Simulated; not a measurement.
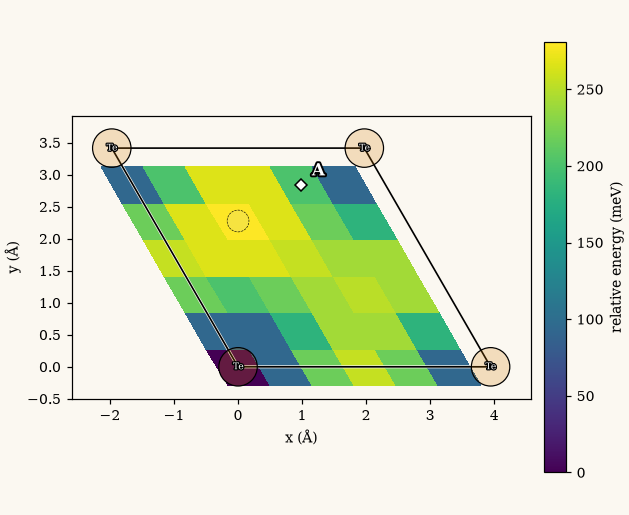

H on a two-dimensional sheet of TePt (4 atoms of substrate and one adsorbate in a 1 × 1 cell). H is moved over the surface cell at a fixed height above a rigid substrate; the origin of the map has the adsorbate above Te4; the height is held at 2.50 Å. Places are given modulo a cell vector. The map is drawn in real space over the plane of the surface. The grid has 6 × 6 points; 10 points were computed and 26 follow by symmetry. All energies are given in meV relative to the lowest grid point. The magnetic moment jumps between some neighbouring points. With one adsorbate in each 1 × 1 cell, its nearest image is 3.9 Å away, so neighbouring adsorbates interact. At a fixed height the lowest place need not be the adsorption site. Theory: DFT PBE+D3(BJ), scalar-relativistic, plane waves, PAW. Settings: cutoff 420 eV, k-mesh 9×9×1, gaussian smearing 0.1 eV, spin-polarised.

Drawn: one coloured cell a grid point, labelled circles for the atoms of the top layer and small ones for the second layer, the outline of one cell of the plane, the point A.

Q: Which way does the force act at A, and how strong is it?

A: A, at (4/6, 5/6) of the cell vectors, is not a stationary point. The computed force is 0.18 eV/Å in the plane, pointing up and right in the picture (components 0.15 and 0.09 eV/Å).

PAW datasets: the set soft_1.

Time and hardware: the run behind this (5 atoms in its input) took 21 min of wall time on one thread of Arm Neoverse V1. Launch command: `dft run input.yaml --threads 1 --pin off --max-ram 3072MiB --backend cpu --events-out ev --progress --plain --runs-dir out`. The host was shared with other jobs. The program was a development build.
